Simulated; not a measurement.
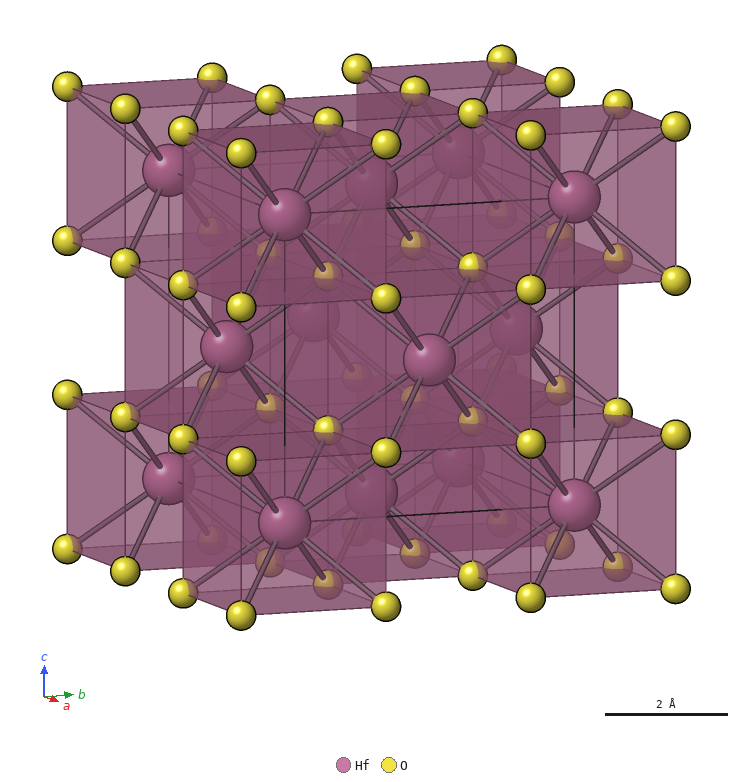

Fig. 1: The structure as given in the input (polyhedral view of the cell 4 times as large as that of the calculation, set on its symmetry axes, seen slightly off an axis; polyhedra are completed across the faces of the cell).

**Field-gradient calculation of HfO$_{2}$**

The run: field-gradient calculation of HfO$_{2}$ (Fm-3m, 3 atoms in the cell). Method and program: DFT, LDA, plane-wave PAW, default files, scalar-relativistic, no spin polarisation.

It belongs to a series of runs on one base structure; here: functional LDA at the relaxed positions.

### The program's output
```
Hf: output.efg is read without spin–orbit coupling, which moves field gradients at and beside such atoms by some per cent and up to a factor of two; PAW files take it under magnetization.noncollinear and magnetization.spin_orbit
Engine: dft, x86_64-unknown-linux-gnu
Pseudopotentials: kind: paw
Pseudopotential: Hf, paw, valence charge 26, recommended cutoff 420 eV (normal), Hf.paw
Pseudopotential: O, paw, valence charge 6, recommended cutoff 420 eV (normal), O.paw
Functional definition: SPW92
  exchange = slater_x
  correlation = pw_c
Crystal: 3 atoms, lattice volume = 33.456 Å³
Basis set: ecut = 420 eV, 645 PW (Γ)
Bands: 23, of which v1, the nominal top of the filled ones, is band 19 counted from 1 (18 counted from 0)
Symmetry: 48 space group operations
Space group: Fm-3m (ITA 225), of the structure as read, at distance tolerance 3.2e-5 Å
k-points: 47 of 1000
Non-local potential: Hf, projectors of the file, l = 0: 3, l = 1: 2, l = 2: 2, l = 3: 3
Non-local potential: O, projectors of the file, l = 0: 2, l = 1: 2, l = 2: 1
PAW form: soft (Blöchl's): semilocal exchange-correlation on the pseudo side does not see the compensation charge
PAW frozen core: Hf, regenerated for the run's functional, and the local potential with it (the file was generated under x = pbe(κ = 0.804, μ = 0.2195149727645171), c = pbe(β = 0.06672455060314922))
PAW frozen core: O, regenerated for the run's functional, and the local potential with it (the file was generated under x = pbe(κ = 0.804, μ = 0.2195149727645171), c = pbe(β = 0.06672455060314922))
PAW one-centre angular grid: Hf, 590 points (default); XC on 64 Gauss nodes
PAW one-centre angular grid: O, 110 points (default); XC on 64 Gauss nodes
Initial density: superposition of atomic densities (neutral atoms: chi_scale 0, normalization atom), corrected by the library's trained network
Initial wavefunctions: pseudopotential atomic-orbital guess
Functional: x = slater, c = lda
SCF iter   1: F=—  HF=-16592.892580 eV  |F-HF|=—  |Δ(HF+E_count)|=         —  Δρ=1.87e-2  dr2=1.05e-1  ethr=1.77e-3  ⟨swp⟩=5.0  Hψ=4024  notcnv=0
preconditioner: auto → none  [insulator: Δε(μ)=3.268 eV  Ē_g=17.938 eV  σ=0.020 eV  W_gap=1.00  n_scr=14 (ndim 8)  ℏωp=38.5 eV  f_vac=0.066  D(μ)=0.00/eV (n_scr^D=0)  ε∞_Penn≈5.6]
SCF iter   2: F=—  HF=-16592.879849 eV  |F-HF|=—  |Δ(HF+E_count)|=   1.27e-2  Δρ=1.40e-2  dr2=4.93e-2  ethr=2.77e-4  ⟨swp⟩=2.0  Hψ=2341  notcnv=0
SCF iter   3: F=—  HF=-16592.866298 eV  |F-HF|=—  |Δ(HF+E_count)|=   1.36e-2  Δρ=2.36e-3  dr2=6.90e-4  ethr=1.30e-4  ⟨swp⟩=2.0  Hψ=1905  notcnv=0
SCF iter   4: F=—  HF=-16592.866114 eV  |F-HF|=—  |Δ(HF+E_count)|=   1.84e-4  Δρ=4.63e-4  dr2=2.61e-5  ethr=1.81e-6  ⟨swp⟩=2.8  Hψ=2118  notcnv=0
SCF iter   5: F=—  HF=-16592.866083 eV  |F-HF|=—  |Δ(HF+E_count)|=   3.06e-5  Δρ=1.16e-4  dr2=2.22e-6  ethr=6.86e-8  ⟨swp⟩=2.0  Hψ=1807  notcnv=0
SCF iter   6: F=—  HF=-16592.866083 eV  |F-HF|=—  |Δ(HF+E_count)|=   3.79e-7  Δρ=3.07e-5  dr2=3.14e-7  ethr=5.85e-9  ⟨swp⟩=2.0  Hψ=1963  notcnv=0
SCF iter   7: F=-16592.866083 eV  HF=-16592.866083 eV  |F-HF|=4.17e-9  |Δ(HF+E_count)|=   1.40e-7  Δρ=5.40e-6  dr2=6.72e-9  ethr=2.63e-10  ⟨swp⟩=8.0  Hψ=7069  notcnv=0
SCF 1 converged in 7 iterations: F = -16592.866083 eV  dr2 = 6.72e-9
  greatest PAW one-centre occupation: 0.999 electrons in one spin orbital (limit 2), on the Hf atom at site 0 (counted from 0), in its partial waves of l = 3
```

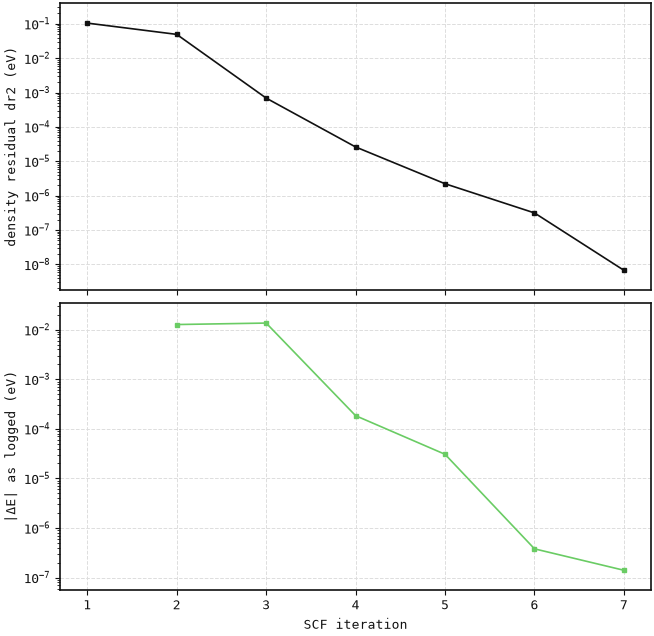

Fig. 2: Convergence of the self-consistent field: density residual dr2 and size of the energy change against the SCF iteration. The residual falls at every step.

```
SCF converged after 7 iterations
Free energy (F): -16592.866083 eV
Harris-Foulkes:  -16592.866083 eV  (|F-HF|=4.17e-9)
Internal energy: -16592.866083 eV  (E = F + TS)
E sigma→0 (E₀):  -16592.866083 eV
Fermi energy:    16.874716 eV
--- Per-component energies (eV) ---
  E_band       = 17.734111
  E_kinetic    = 766.608781
  E_local      = -5825.096121  (includes V_loc(G=0)·N_el)
  E_nonlocal   = -1132.343869
  E_hartree    = 2657.129230
  E_xc         = -441.573207
  E_vxc        = -451.876772  (∫ρ·V_xc dr)
  E_paw        = -6978.139866  (= ΣΔE_a)
  E_vpaw       = 1346.173392  (= ΣTr[D̂ρ^β])
  E_aug_tail   = 0.005043  (compensation charges beyond the density's cutoff)
  E_ewald      = -5642.107159
  E_core_change = 2.651086  (= ΣΔE_core)
  E_smearing   = -0.000000  (= −TS)
  E_closure    = -0.000000  (closes the sum)
  Σ components = -16592.866083   (vs F -16592.866083, Δ=0.00e0)
--- Forces (eV/Å), atoms counted from 1 ---
  atom   1  Hf    -0.00000000     0.00000000     0.00000000
  atom   2  O     -0.00000000     0.00000000    -0.00000000
  atom   3  O     -0.00000000    -0.00000000    -0.00000000
  max |Σ_I F_I| component: 3.47e-18 eV/Å
--- Stress (GPa, compression-positive) ---
      -16.546493       0.000000       0.000000
        0.000000     -16.546493       0.000000
        0.000000       0.000000     -16.546493
  P = ⅓ Tr σ = -16.5465 GPa (-165.465 kbar)
--- PAW observables at the nuclei: V_zz in 10²¹ V/m², potentials from the cell's mean, atoms counted from 1 ---
  atom   1  Hf V_zz =    -0.000000   η = 0.0000   by run symmetry: forbidden   C_q = -0.0000 MHz
            electrostatic potential = -14180.142615 V   contact ρ = 7500154.383980 e/Å³
  atom   2  O  V_zz =    +0.000000   η = 0.0000   by run symmetry: forbidden   C_q = -0.0000 MHz
            electrostatic potential = -630.753454 V   contact ρ = 2124.212746 e/Å³
  atom   3  O  V_zz =    +0.000000   η = 0.0000   by run symmetry: forbidden   C_q = -0.0000 MHz
            electrostatic potential = -630.753454 V   contact ρ = 2124.212746 e/Å³
--- Band table (eV; the first three rows and the last of 47) ---
  k-point 0: bands = ["-45.9703", "-14.5095", "-14.5095", "-14.5095", "-3.2457", "-0.3984", "4.0623", "4.0623", "4.0623", "4.1244", "4.1244", "4.1244", "4.3371", "9.8335", "9.8335", "9.8335", "14.5082", "14.5082", "14.5082", "18.7493", "18.7493", "20.5270", "25.1617"]
  k-point 1: bands = ["-45.9691", "-14.5497", "-14.5139", "-14.5139", "-3.1158", "-0.4907", "4.0643", "4.0643", "4.0647", "4.1209", "4.1209", "4.1245", "4.3064", "9.9308", "9.9308", "10.1075", "14.1970", "14.3159", "14.3159", "18.9424", "18.9424", "20.9423", "24.6930"]
  k-point 2: bands = ["-45.9660", "-14.6526", "-14.5256", "-14.5256", "-2.7761", "-0.7114", "4.0690", "4.0690", "4.0720", "4.1129", "4.1129", "4.1247", "4.2417", "10.1894", "10.1894", "10.8023", "13.5015", "13.9048", "13.9048", "19.3116", "19.3116", "21.6954", "23.9522"]
  k-point 46: bands = ["-45.9538", "-14.8250", "-14.7315", "-14.6262", "-1.3842", "-1.2837", "4.0864", "4.0917", "4.0931", "4.0938", "4.0963", "4.1091", "4.1233", "9.5165", "10.4362", "12.2770", "12.8561", "13.6834", "14.9388", "19.4940", "20.0803", "21.7335", "22.1314"]
--- Löwdin populations: 3 sites ---
  site symbol       q [e]
     0     Hf     24.5780
     1      O      6.6609
     2      O      6.6609
  spilling = 0.002635 (of n_electrons = 38.000000)
```

### File populations.tsv
```
# site	symbol	l	j	q
# orbitals = lowdin
# n_electrons = 38.000000
# spilling = 0.002635
0	Hf	0_5S	-	1.970645
0	Hf	0_6S	-	0.463442
0	Hf	1_5P	-	5.987468
0	Hf	2_5D	-	2.157990
0	Hf	3_4F	-	13.998496
1	O	0_2S	-	1.695375
1	O	1_2P	-	4.965532
2	O	0_2S	-	1.695375
2	O	1_2P	-	4.965532
```

### File rho_z.tsv
```
# z_ang	rho[e/angstrom^3]
# format = dft-planar-average/11
# lattice	0.000000000	2.557500000	2.557500000
# lattice	2.557500000	0.000000000	2.557500000
# lattice	2.557500000	2.557500000	0.000000000
# sites	3
# site	72	0.000000000	0.000000000	0.000000000
# site	8	1.278750000	1.278750000	1.278750000
# site	8	3.836250000	3.836250000	3.836250000
0.000000	2.573961e0
0.144674	2.459519e0
0.289348	2.162781e0
0.434022	1.789519e0
0.578696	1.438348e0
0.723370	1.159115e0
0.868044	9.522918e-1
1.012718	7.918126e-1
1.157392	6.503065e-1
1.302066	5.162782e-1
1.446740	3.989010e-1
1.591415	3.160033e-1
1.736089	2.758011e-1
1.880763	2.758011e-1
2.025437	3.160033e-1
2.170111	3.989010e-1
2.314785	5.162782e-1
2.459459	6.503065e-1
2.604133	7.918126e-1
2.748807	9.522918e-1
2.893481	1.159115e0
3.038155	1.438348e0
3.182829	1.789519e0
3.327503	2.162781e0
3.472177	2.459519e0
```

### File v_z.tsv
```
# z_ang	v_es[eV]	v_tot[eV]
# format = dft-planar-average/11
# xc	lda
# density_cutoff_ev	1680
# datasets	Hf=:simpson_from_first_knot:soft:shift=-2083067	O=:simpson_from_first_knot:soft:shift=-566719
# lattice	0.000000000	2.557500000	2.557500000
# lattice	2.557500000	0.000000000	2.557500000
# lattice	2.557500000	2.557500000	0.000000000
# sites	3
# site	72	0.000000000	0.000000000	0.000000000
# site	8	1.278750000	1.278750000	1.278750000
# site	8	3.836250000	3.836250000	3.836250000
0.000000	6.035201e0	-8.886819e0
0.144674	5.657019e0	-9.170362e0
0.289348	5.022251e0	-9.533435e0
0.434022	4.689762e0	-9.452597e0
0.578696	4.868164e0	-8.766823e0
0.723370	5.652782e0	-7.415806e0
0.868044	7.066138e0	-5.390725e0
1.012718	8.954433e0	-2.865413e0
1.157392	1.107848e1	-1.254347e-1
1.302066	1.317162e1	2.510633e0
1.446740	1.510403e1	4.880532e0
1.591415	1.678669e1	6.876922e0
1.736089	1.794829e1	8.206347e0
1.880763	1.794829e1	8.206347e0
2.025437	1.678669e1	6.876922e0
2.170111	1.510403e1	4.880532e0
2.314785	1.317162e1	2.510633e0
2.459459	1.107848e1	-1.254347e-1
2.604133	8.954433e0	-2.865413e0
2.748807	7.066138e0	-5.390725e0
2.893481	5.652782e0	-7.415806e0
3.038155	4.868164e0	-8.766823e0
3.182829	4.689762e0	-9.452597e0
3.327503	5.022251e0	-9.533435e0
3.472177	5.657019e0	-9.170362e0
```

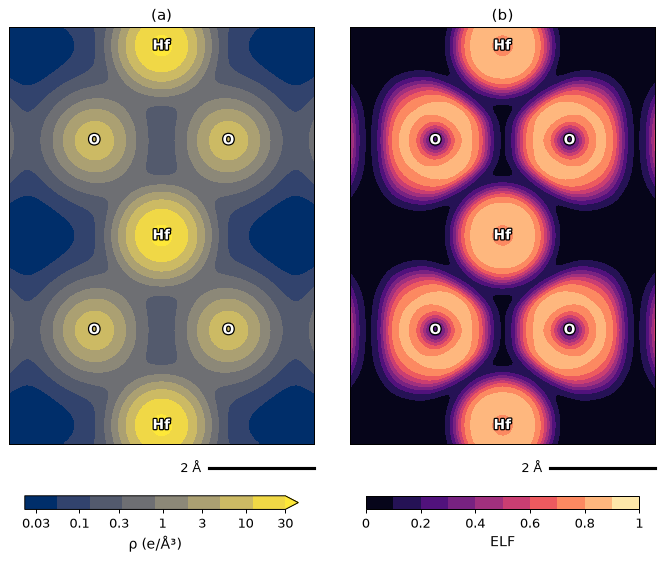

Fig. 3: (a) valence pseudo-density; (b) ELF on the (011) plane of the conventional cell. The section cuts through Hf and O sites. Hf–O (2.21 Å): ρ is about 0.55 e/Å³ halfway; the ELF peaks at about 0.85 in the valence shell of O, 0.6 Å from its nucleus, and drops to about 0.15 between the two atoms. Away from the nuclei the density in this plane falls to 0.02 e/Å³ at its lowest. The strong features right at Hf lie inside the PAW spheres (semicore, d or f shells) and say nothing about bonding. In a PAW calculation such maps are meaningful between the atoms, not at the nuclei.

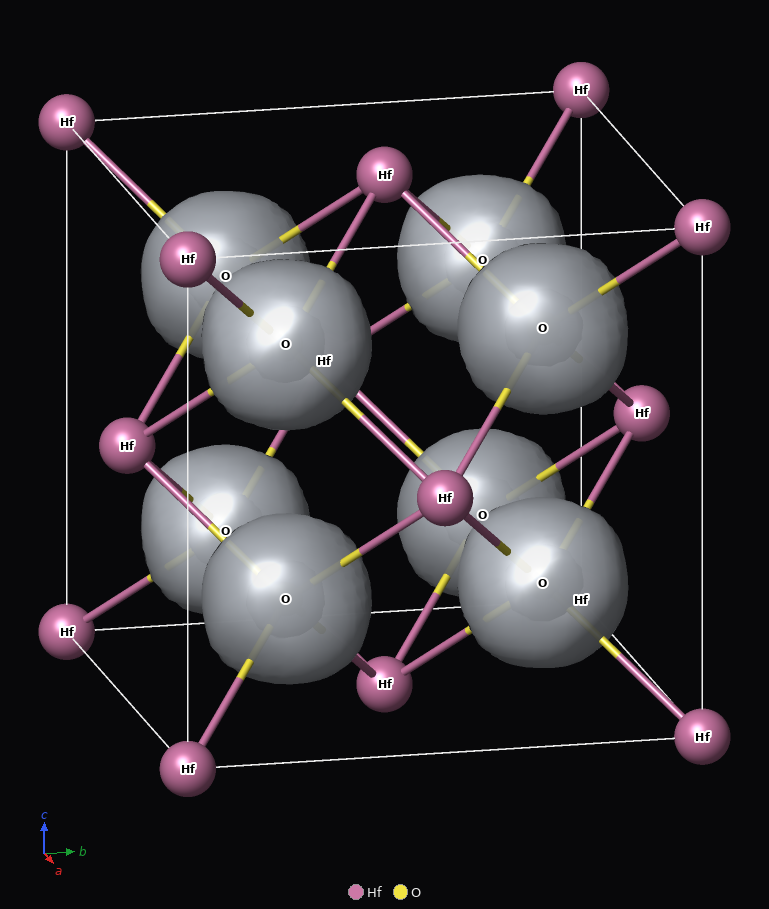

Fig. 4: Isosurface of the ELF at 0.7 (grey), seen slightly off an axis. Core shells and regions of very low density are left out. Sticks mark near contacts. The outline is the cell set on symmetry axes. Along the contacts the grid gives the following. Hf–O (2.21 Å): the ELF peaks at about 0.85 in the valence shell of O, 0.6 Å from its nucleus, and drops to about 0.15 between the two atoms.

The run was set up as follows.

### The input
```yaml
crystal:
  lattice:
    - [0.0, 2.5575, 2.5575]
    - [2.5575, 0.0, 2.5575]
    - [2.5575, 2.5575, 0.0]
  atoms:
    - { symbol: Hf, position: [0.0, 0.0, 0.0] }
    - { symbol: O, position: [0.25, 0.25, 0.25] }
    - { symbol: O, position: [0.75, 0.75, 0.75] }
kpoints:
  mp_grid: { grid: [10, 10, 10] }
scf:
  occupations: { method: fermi_dirac, width: 0.02 }
hamiltonian:
  xc: lda
  pseudopotentials: { kind: paw }
output:
  forces: true
  stress: true
  populations: true
  efg:
    quadrupole_moments_barn: { Hf: 3.365, O: -0.02558 }
    contact_densities: true
  write_density: true
  write_potential: true
  elf: true
  volumetric_format: npy
```

Command:
```bash
dft run input.yaml --threads 1 --pin off --max-ram 3072MiB --backend cpu --events-out ev --progress --plain --runs-dir out
```

### Results in brief

| quantity | value |
| --- | --- |
| outcome | converged |
| space group (tolerance 0.01 Å) | Fm-3m (225) |
| electrons treated | 38 |
| free energy | −16592.8661 eV |
| Fermi energy | 16.875 eV |
| gap on the k-point mesh | 3.50 eV |
| pressure | −16.55 GPa |
| field gradient V_zz (10²¹ V/m²) | zero at all sites |
| largest force (length of the vector) | under 0.001 eV/Å |
| hardware | 1 thread of Intel Xeon (Sapphire Rapids), 64 GiB of memory available, shared host |
| wall time | 3.5 s |
| peak memory | 0.44 GiB |

### Notes

Warnings of the run: the field gradients leave out spin–orbit coupling. Spin–orbit coupling is left out, which matters for Hf. The cell is under a tension of 16.5 GPa at this level, so it is not at its equilibrium volume.
